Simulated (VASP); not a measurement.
# RuAs₂ seen along its three axes

RuAs₂ in the orthorhombic space group Pnnm, with a = 5.433 Å, b = 6.171 Å and c = 2.967 Å. This is the relaxed structure, by PBEsol in VASP.

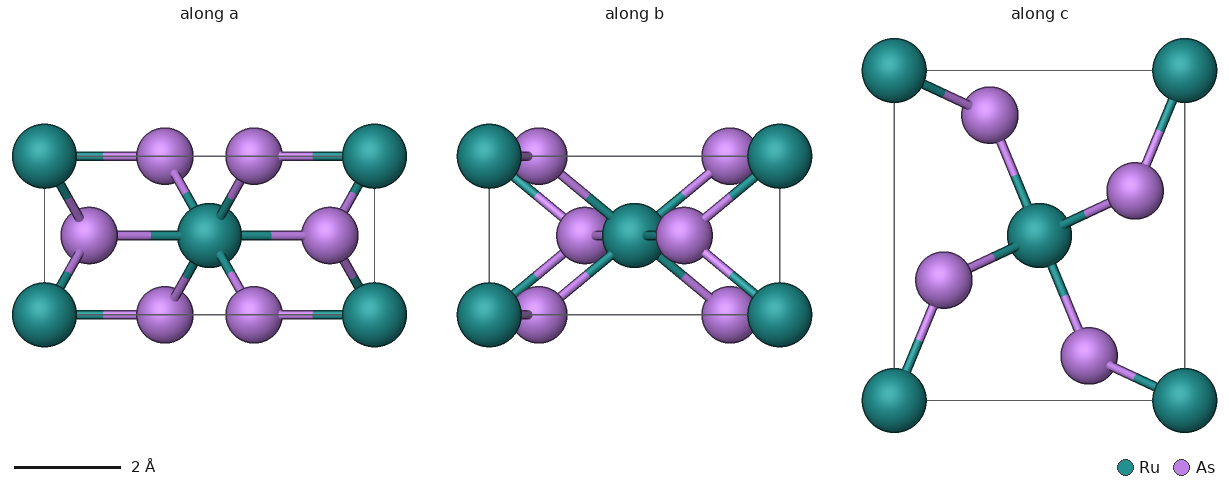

All three outlines are rectangles: b and c (6.17 by 2.97 Å) down a, a and c (5.43 by 2.97 Å) down b and a and b (5.43 by 6.17 Å) down c.

Atoms that lie behind one another merge in such a view: the 15 balls drawn show at 11 places down a, 11 places down b and 9 places down c.

Cost of the run (VASP, cell relaxation, PBEsol, As2Ru, 6 atoms, k-mesh 6×6×10, cutoff 520 eV): 3.3 min of wall time on 8 MPI ranks of AMD EPYC 7R43 (Zen 3), shared host.
